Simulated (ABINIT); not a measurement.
# BAs (F-43m): G0W0 in ABINIT against the wavefunction cutoff in GW

Aim: move the wavefunction cutoff in GW of a G0W0 run on BAs (F-43m) over a wide range.

Program: ABINIT 10.8.3. Level of theory: LDA and many-body steps on it, plane waves. Results are calculated unless marked as measured.

## (1) Starting point

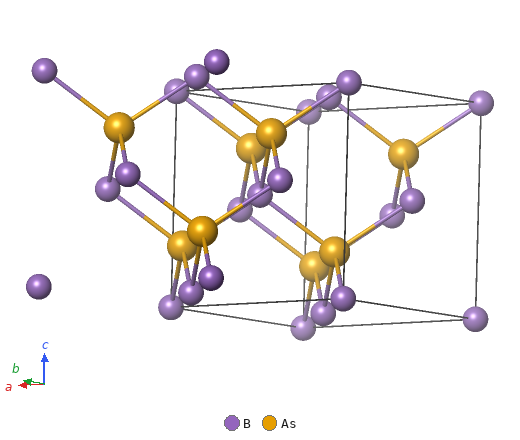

Start, viewed from a free direction; boron purple, arsenic orange. 1×2×1 cells are drawn. This picture shows the conventional cell, with its axes. Bonds to atoms that aren't drawn are left out. Some periodic images of atoms are drawn too.

The cell and positions come from the Crystallography Open Database and are kept as given unless a step says otherwise.

## (2) Screening, 4×4×4 mesh, 29 bands, screening to 130.6 eV

This step: ABINIT 10.8.3; RPA screening on LDA, plane waves, norm-conserving pseudopotentials.

The RPA dielectric matrix is built and inverted for each q.

run.abi

```
acell 3*1.0 Angstrom
rprim 
  -0.000000000000 2.388500000000 2.388500000000
  2.388500000000 -0.000000000000 2.388500000000
  2.388500000000 2.388500000000 -0.000000000000
ntypat 2
znucl 5 33
natom 2
typat 1 2
xred 
  0.000000000000 0.000000000000 0.000000000000
  0.250000000000 0.250000000000 0.250000000000
pp_dirpath "pseudos"
pseudos "B.upf, As.upf"
ecut 34
ngkpt 4 4 4
nshiftk 1
shiftk 0 0 0
kptopt 1
chksymbreak 0
istwfk *1
occopt 1
irdwfk 1
optdriver 3
nband 29
ecuteps 4.8
inclvkb 2
awtr 1
symchi 1
ecutwfn 10.2
indata_prefix "in"
outdata_prefix "out"
tmpdata_prefix "tmp"
```

Run with:

```console
> OMP_NUM_THREADS=1 mpirun -n 4 abinit run.abi > log
```

Log:

```text
.Version 10.8.3 of ABINIT. v10.8.2 released Aug 2026.

 Symmetries : space group F-4 3 m (#216); Bravais cF (face-center cubic)
[... echo of the input left out ...]
== DATASET  1 ==================================================================
-   mpi_nproc: 4, omp_nthreads: 1 (-1 if OMP is not activated)

--- !DatasetInfo
iteration_state: {dtset: 1, }
dimensions: {natom: 2, nkpt: 8, mband: 29, nsppol: 1, nspinor: 1, nspden: 1, mpw: 302, }
cutoff_energies: {ecut:  10.2, pawecutdg:  -1.0, }
electrons: {nelect:   1.80000000E+01, charge:   0.00000000E+00, occopt:   1.00000000E+00, tsmear:   1.00000000E-02, }

 SCREENING: Calculation of the susceptibility and dielectric matrices

 Based on a program developped by R.W. Godby, V. Olevano, G. Onida, and L. Reining.
 Incorporated in ABINIT by V. Olevano, G.-M. Rignanese, and M. Torrent.
.Using double precision arithmetic ; gwpc =  8

[... cell and pseudopotentials left out ...]
--------------------------------------------------------------------------------

 ==== K-mesh for the wavefunctions ====
 Number of points in the irreducible wedge :     8
[... list of points left out ...]
 Together with 24 symmetry operations and time-reversal symmetry
 yields    64 points in the full Brillouin Zone.

 ==== Q-mesh for the screening function ====
 Number of points in the irreducible wedge :     8
[... list of points left out ...]
 Together with 24 symmetry operations and time-reversal symmetry
 yields    64 points in the full Brillouin Zone.

 setmesh: FFT mesh size selected  =    15x   15x   15
          total number of points  =         3375

 vcoul_init : cutoff-mode = AUXILIARY_FUNCTION
 q-points for optical limit:   1
     1)      0.000010    0.000020    0.000030

- screening: taking advantage of time-reversal symmetry
- Maximum band index for partially occupied states nbvw = 9
- Remaining bands to be divided among processors   nbcw = 20
- Number of bands treated by each node ~5

 Number of electrons calculated from density =   15.6380; Expected =   18.0000
 average of density, n =  0.085031
 r_s =    1.4107
 omega_plasma =   28.1284 [eV]

 calculating chi0 at frequencies [eV] :
  1    0.000000E+00    0.000000E+00
  2    0.000000E+00    2.812840E+01

--------------------------------------------------------------------------------
  q-point number  1        q = ( 0.000000, 0.000000, 0.000000) [r.l.u.]
--------------------------------------------------------------------------------
[... chi0 elements left out ...]
 For q-point:  0.000010 0.000020 0.000030
  dielectric constant =  14.0992
  dielectric constant without local fields =  15.4818

  Average fulfillment of the sum rule on Im[epsilon] for q-point    1 :     34.94  [%]
[... wings left out ...]
  q-point number  2        q = ( 0.250000, 0.000000, 0.000000) [r.l.u.]
--------------------------------------------------------------------------------
[... chi0 elements left out ...]
  Average fulfillment of the sum rule on Im[epsilon] for q-point    2 :     86.86  [%]

 [... 6 further q-points ...]
```

The job ended after 2.6 s (4 MPI ranks of Arm Neoverse V1, shared host; peak memory 0.07 GiB; 10 s of CPU time).

Numbers from this step:

```
ε∞ with local fields, on this mesh, along the program's q direction : 14.10
the same without local fields                                       : 15.48
plasma frequency                                                    : 28.13 eV
plane waves in the screening matrix                                 : 89
```

Local fields lower ε∞ by 9 %. On a Γ-centred mesh this coarse the value itself is usually too large, while a short band sum pulls it down.

## (3) 10.2 Ha

This step: G0W0 on LDA, plane waves, norm-conserving pseudopotentials.

run.abi, as its differences from that of step 2:

```diff
@@ -23,8 +23,17 @@
 irdwfk 1
-optdriver 3
+optdriver 4
 nband 29
+gwcalctyp 0
+ecutsigx 10.2
+symsigma 1
+nkptgw 2
+kptgw 
+  0.0000000000 0.0000000000 0.0000000000
+  0.5000000000 0.5000000000 0.0000000000
+bdgw 
+  7 12
+  8 11
 ecuteps 4.8
-inclvkb 2
-awtr 1
-symchi 1
+irdscr 1
+ppmodel 1
 ecutwfn 10.2
```

Log:

```text
.Version 10.8.3 of ABINIT. v10.8.2 released Aug 2026.

 Symmetries : space group F-4 3 m (#216); Bravais cF (face-center cubic)
[... echo of the input left out ...]
== DATASET  1 ==================================================================
-   mpi_nproc: 4, omp_nthreads: 1 (-1 if OMP is not activated)

--- !DatasetInfo
iteration_state: {dtset: 1, }
dimensions: {natom: 2, nkpt: 8, mband: 29, nsppol: 1, nspinor: 1, nspden: 1, mpw: 302, }
cutoff_energies: {ecut:  10.2, pawecutdg:  -1.0, }
electrons: {nelect:   1.80000000E+01, charge:   0.00000000E+00, occopt:   1.00000000E+00, tsmear:   1.00000000E-02, }

 SIGMA: Calculation of the GW corrections

 Based on a program developped by R.W. Godby, V. Olevano, G. Onida, and L. Reining.
 Incorporated in ABINIT by V. Olevano, G.-M. Rignanese, and M. Torrent.
.Using double precision arithmetic ; gwpc =  8

[... cell and pseudopotentials left out ...]
--------------------------------------------------------------------------------

 ==== K-mesh for the wavefunctions ====
 Number of points in the irreducible wedge :     8
[... list of points left out ...]
 Together with 24 symmetry operations and time-reversal symmetry
 yields    64 points in the full Brillouin Zone.

 ==== Q-mesh for screening function ====
 Number of points in the irreducible wedge :     8
[... list of points left out ...]
 Together with 24 symmetry operations and time-reversal symmetry
 yields    64 points in the full Brillouin Zone.

 vcoul_init : cutoff-mode = AUXILIARY_FUNCTION
 q-points for optical limit:   1
     1)      0.000010    0.000020    0.000030
 setmesh: FFT mesh size selected  =    18x   18x   18
          total number of points  =         5832

 Number of electrons calculated from density =   15.6380; Expected =   18.0000
 average of density, n =  0.085031
 r_s =    1.4107
 omega_plasma =   28.1284 [eV]

 === KS Band Gaps ===
  >>>> For spin  1
   Minimum direct gap =   3.2646 [eV], located at k-point      :   0.0000  0.0000  0.0000
   Fundamental gap    =   1.3515 [eV], Top of valence bands at :   0.0000  0.0000  0.0000
                                       Bottom of conduction at :   0.5000  0.5000  0.0000
 SIGMA fundamental parameters:
 PLASMON POLE MODEL  1
 number of plane-waves for SigmaX                  283
 number of plane-waves for SigmaC and W             89
 number of plane-waves for wavefunctions           283
 number of bands                                    29
 number of independent spin polarizations            1
 number of spinorial components                      1
 number of k-points in IBZ                           8
 number of q-points in IBZ                           8
 number of symmetry operations                      24
 number of k-points in BZ                           64
 number of q-points in BZ                           64
 number of frequencies for dSigma/dE                 9
 frequency step for dSigma/dE [eV]                0.25
 number of omega for Sigma on real axis              0
 max omega for Sigma on real axis  [eV]           0.00
 zcut for avoiding poles [eV]                     0.10

 EPSILON^-1 parameters (SCR file):
 dimension of the eps^-1 matrix on file             89
 dimension of the eps^-1 matrix used                89
 number of plane-waves for wavefunctions           283
 number of bands                                    29
 number of q-points in IBZ                           8
 number of frequencies                               2
 number of real frequencies                          1
 number of imag frequencies                          1

 matrix elements of self-energy operator (all in [eV])

 Perturbative Calculation

--- !SelfEnergy_ee
iteration_state: {dtset: 1, }
kpoint     : [   0.000,    0.000,    0.000, ]
spin       : 1
KS_gap     :    3.265
QP_gap     :    4.114
Delta_QP_KS:    0.850
data: !SigmaeeData |
     Band     E0 <VxcDFT>   SigX SigC(E0)      Z dSigC/dE  Sig(E)    E-E0       E
        7   6.440 -13.958 -15.593   1.843   0.810  -0.235 -13.790   0.169   6.609
        8   6.440 -13.958 -15.593   1.843   0.810  -0.235 -13.790   0.169   6.609
        9   6.440 -13.958 -15.593   1.843   0.810  -0.235 -13.790   0.169   6.609
       10   9.705 -12.914  -8.130  -3.531   0.813  -0.229 -11.895   1.018  10.723
       11   9.705 -12.914  -8.130  -3.531   0.813  -0.229 -11.895   1.018  10.723
       12   9.705 -12.914  -8.130  -3.531   0.813  -0.229 -11.895   1.018  10.723

--- !SelfEnergy_ee
iteration_state: {dtset: 1, }
kpoint     : [   0.500,    0.500,    0.000, ]
spin       : 1
KS_gap     :    5.421
QP_gap     :    6.562
Delta_QP_KS:    1.141
data: !SigmaeeData |
     Band     E0 <VxcDFT>   SigX SigC(E0)      Z dSigC/dE  Sig(E)    E-E0       E
        8   2.371 -13.226 -16.429   3.034   0.794  -0.259 -13.360  -0.134   2.237
        9   2.371 -13.226 -16.429   3.034   0.794  -0.259 -13.360  -0.134   2.237
       10   7.792 -11.333  -6.427  -3.684   0.824  -0.214 -10.326   1.007   8.799
       11   7.889 -10.868  -6.170  -3.657   0.820  -0.219 -10.014   0.854   8.744

== END DATASET(S) ==============================================================
================================================================================

 -outvars: echo values of variables after computation  --------
           etotal      0.0000000000E+00
            nband          29
             nkpt           8
          spgroup         216
 [... the other variables as echoed above ...]

 Calculation completed.
```

Wall time 2.3 s (4 MPI ranks); peak memory 0.07 GiB; 8.9 s of CPU time.

Numbers from this step:

```yaml
g0w0_gap_on_the_points_computed: 2.135 eV
starting_gap_on_the_mesh: 1.351 eV
k_of_the_valence_top: 0, 0, 0
k_of_the_conduction_bottom: 0.5, 0.5, 0
z_at_the_valence_top: 0.81
z_at_the_conduction_bottom: 0.82
least_direct_g0w0_gap_on_the_computed_points: 4.114 eV
```

## (4) Screening, 4×4×4 mesh, 29 bands, screening to 130.6 eV

This step: RPA screening on LDA, plane waves, norm-conserving pseudopotentials.

run.abi, as its differences from that of step 3:

```diff
@@ -23,18 +23,9 @@
 irdwfk 1
-optdriver 4
+optdriver 3
 nband 29
-gwcalctyp 0
-ecutsigx 10.2
-symsigma 1
-nkptgw 2
-kptgw 
-  0.0000000000 0.0000000000 0.0000000000
-  0.5000000000 0.5000000000 0.0000000000
-bdgw 
-  7 12
-  8 11
 ecuteps 4.8
-irdscr 1
-ppmodel 1
-ecutwfn 10.2
+inclvkb 2
+awtr 1
+symchi 1
+ecutwfn 17
 indata_prefix "in"
```

Log:

```text
.Version 10.8.3 of ABINIT. v10.8.2 released Aug 2026.

 Symmetries : space group F-4 3 m (#216); Bravais cF (face-center cubic)
[... echo of the input left out ...]
== DATASET  1 ==================================================================
-   mpi_nproc: 4, omp_nthreads: 1 (-1 if OMP is not activated)

--- !DatasetInfo
iteration_state: {dtset: 1, }
dimensions: {natom: 2, nkpt: 8, mband: 29, nsppol: 1, nspinor: 1, nspden: 1, mpw: 636, }
cutoff_energies: {ecut:  17.0, pawecutdg:  -1.0, }
electrons: {nelect:   1.80000000E+01, charge:   0.00000000E+00, occopt:   1.00000000E+00, tsmear:   1.00000000E-02, }

 SCREENING: Calculation of the susceptibility and dielectric matrices

 Based on a program developped by R.W. Godby, V. Olevano, G. Onida, and L. Reining.
 Incorporated in ABINIT by V. Olevano, G.-M. Rignanese, and M. Torrent.
.Using double precision arithmetic ; gwpc =  8

[... cell and pseudopotentials left out ...]
--------------------------------------------------------------------------------

 ==== K-mesh for the wavefunctions ====
 Number of points in the irreducible wedge :     8
[... list of points left out ...]
 Together with 24 symmetry operations and time-reversal symmetry
 yields    64 points in the full Brillouin Zone.

 ==== Q-mesh for the screening function ====
 Number of points in the irreducible wedge :     8
[... list of points left out ...]
 Together with 24 symmetry operations and time-reversal symmetry
 yields    64 points in the full Brillouin Zone.

 setmesh: FFT mesh size selected  =    18x   18x   18
          total number of points  =         5832

 vcoul_init : cutoff-mode = AUXILIARY_FUNCTION
 q-points for optical limit:   1
     1)      0.000010    0.000020    0.000030

- screening: taking advantage of time-reversal symmetry
- Maximum band index for partially occupied states nbvw = 9
- Remaining bands to be divided among processors   nbcw = 20
- Number of bands treated by each node ~5

 Number of electrons calculated from density =   17.6189; Expected =   18.0000
 average of density, n =  0.095802
 r_s =    1.3557
 omega_plasma =   29.8568 [eV]

 calculating chi0 at frequencies [eV] :
  1    0.000000E+00    0.000000E+00
  2    0.000000E+00    2.985683E+01

--------------------------------------------------------------------------------
  q-point number  1        q = ( 0.000000, 0.000000, 0.000000) [r.l.u.]
--------------------------------------------------------------------------------
[... chi0 elements left out ...]
 For q-point:  0.000010 0.000020 0.000030
  dielectric constant =  14.4291
  dielectric constant without local fields =  15.8551

  Average fulfillment of the sum rule on Im[epsilon] for q-point    1 :     31.04  [%]
[... wings left out ...]
  q-point number  2        q = ( 0.250000, 0.000000, 0.000000) [r.l.u.]
--------------------------------------------------------------------------------
[... chi0 elements left out ...]
  Average fulfillment of the sum rule on Im[epsilon] for q-point    2 :     49.12  [%]

 [... 6 further q-points ...]
```

It took 3.1 s on 4 MPI ranks; peak memory 0.27 GiB; 12 s of CPU time.

Numbers from this step:

* ε∞ with local fields, on this mesh, along the program's q direction: 14.43
* the same without local fields: 15.86
* plasma frequency: 29.86 eV
* plane waves in the screening matrix: 89

## (5) 17 Ha

The self-energy is evaluated for the states that the input lists, and the levels follow from it, in one-shot runs by the linearised quasiparticle equation.

This step: G0W0 on LDA, plane waves, norm-conserving pseudopotentials.

run.abi, as its differences from that of step 4:

```diff
@@ -23,8 +23,17 @@
 irdwfk 1
-optdriver 3
+optdriver 4
 nband 29
+gwcalctyp 0
+ecutsigx 17
+symsigma 1
+nkptgw 2
+kptgw 
+  0.0000000000 0.0000000000 0.0000000000
+  0.5000000000 0.5000000000 0.0000000000
+bdgw 
+  7 12
+  8 11
 ecuteps 4.8
-inclvkb 2
-awtr 1
-symchi 1
+irdscr 1
+ppmodel 1
 ecutwfn 17
```

Log:

```text
.Version 10.8.3 of ABINIT. v10.8.2 released Aug 2026.

 Symmetries : space group F-4 3 m (#216); Bravais cF (face-center cubic)
[... echo of the input left out ...]
== DATASET  1 ==================================================================
-   mpi_nproc: 4, omp_nthreads: 1 (-1 if OMP is not activated)

--- !DatasetInfo
iteration_state: {dtset: 1, }
dimensions: {natom: 2, nkpt: 8, mband: 29, nsppol: 1, nspinor: 1, nspden: 1, mpw: 636, }
cutoff_energies: {ecut:  17.0, pawecutdg:  -1.0, }
electrons: {nelect:   1.80000000E+01, charge:   0.00000000E+00, occopt:   1.00000000E+00, tsmear:   1.00000000E-02, }

 SIGMA: Calculation of the GW corrections

 Based on a program developped by R.W. Godby, V. Olevano, G. Onida, and L. Reining.
 Incorporated in ABINIT by V. Olevano, G.-M. Rignanese, and M. Torrent.
.Using double precision arithmetic ; gwpc =  8

[... cell and pseudopotentials left out ...]
--------------------------------------------------------------------------------

 ==== K-mesh for the wavefunctions ====
 Number of points in the irreducible wedge :     8
[... list of points left out ...]
 Together with 24 symmetry operations and time-reversal symmetry
 yields    64 points in the full Brillouin Zone.

 ==== Q-mesh for screening function ====
 Number of points in the irreducible wedge :     8
[... list of points left out ...]
 Together with 24 symmetry operations and time-reversal symmetry
 yields    64 points in the full Brillouin Zone.

 vcoul_init : cutoff-mode = AUXILIARY_FUNCTION
 q-points for optical limit:   1
     1)      0.000010    0.000020    0.000030
 setmesh: FFT mesh size selected  =    24x   24x   24
          total number of points  =        13824

 Number of electrons calculated from density =   17.6189; Expected =   18.0000
[...]
number of omega for Sigma on real axis              0
 max omega for Sigma on real axis  [eV]           0.00
 zcut for avoiding poles [eV]                     0.10

 EPSILON^-1 parameters (SCR file):
 dimension of the eps^-1 matrix on file             89
 dimension of the eps^-1 matrix used                89
 number of plane-waves for wavefunctions           609
 number of bands                                    29
 number of q-points in IBZ                           8
 number of frequencies                               2
 number of real frequencies                          1
 number of imag frequencies                          1

 matrix elements of self-energy operator (all in [eV])

 Perturbative Calculation

--- !SelfEnergy_ee
iteration_state: {dtset: 1, }
kpoint     : [   0.000,    0.000,    0.000, ]
spin       : 1
KS_gap     :    3.265
QP_gap     :    4.116
Delta_QP_KS:    0.852
data: !SigmaeeData |
     Band     E0 <VxcDFT>   SigX SigC(E0)      Z dSigC/dE  Sig(E)    E-E0       E
        7   6.440 -13.866 -15.709   1.825   0.808  -0.238 -13.880  -0.014   6.426
        8   6.440 -13.866 -15.709   1.825   0.808  -0.238 -13.880  -0.014   6.426
        9   6.440 -13.866 -15.709   1.825   0.808  -0.238 -13.880  -0.014   6.426
[...]
--- !SelfEnergy_ee
iteration_state: {dtset: 1, }
kpoint     : [   0.500,    0.500,    0.000, ]
spin       : 1
KS_gap     :    5.421
QP_gap     :    6.650
Delta_QP_KS:    1.229
data: !SigmaeeData |
     Band     E0 <VxcDFT>   SigX SigC(E0)      Z dSigC/dE  Sig(E)    E-E0       E
[...]
10   7.792 -11.321  -6.532  -3.716   0.822  -0.217 -10.439   0.882   8.674
       11   7.889 -10.965  -6.324  -3.692   0.819  -0.221 -10.188   0.777   8.667

== END DATASET(S) ==============================================================
================================================================================

 -outvars: echo values of variables after computation  --------
           etotal      0.0000000000E+00
            nband          29
             nkpt           8
          spgroup         216
 [... the other variables as echoed above ...]

 Calculation completed.
```

Run time: 2.4 s. Hardware: 4 MPI ranks; peak memory 0.08 GiB.

This step gave:

* G0W0 gap on the points computed: 2.241 eV
* starting gap on the mesh: 1.351 eV
* k of the valence top: 0, 0, 0
* k of the conduction bottom: 0.5, 0.5, 0
* Z at the valence top: 0.808
* Z at the conduction bottom: 0.819
* least direct G0W0 gap on the computed points: 4.117 eV

The gap on the mesh goes from 1.35 eV to 2.24 eV, a correction of +0.89 eV.

[end of part 1 of 2]

[Paths, hosts, dates, memory and timing lines, banners, echoed tables and standing remarks are left out of the program output.]

[Logs are printed without paths, hosts, clocks, repeated set-up lines and the standing remarks that a program may print on its own settings, such as how far it seeks lower states.]

[Runs of the session that timed out or met a known fault of the program may be left out.]

[Hosts, paths, dates, database ids (printed as entryN), source tags and the programs' standing remarks are cut or masked in the printed files.]

[G0W0 gaps are taken among the corrected bands and points alone; a level outside them can change the order at an edge.]

[Where the unnamed code stands beside ABINIT at settings called matched, ABINIT's density can come from a denser mesh and the files from another edition; pairs whose starting gaps differed by over 0.03 eV were left out, so agreement reads better than it is.]
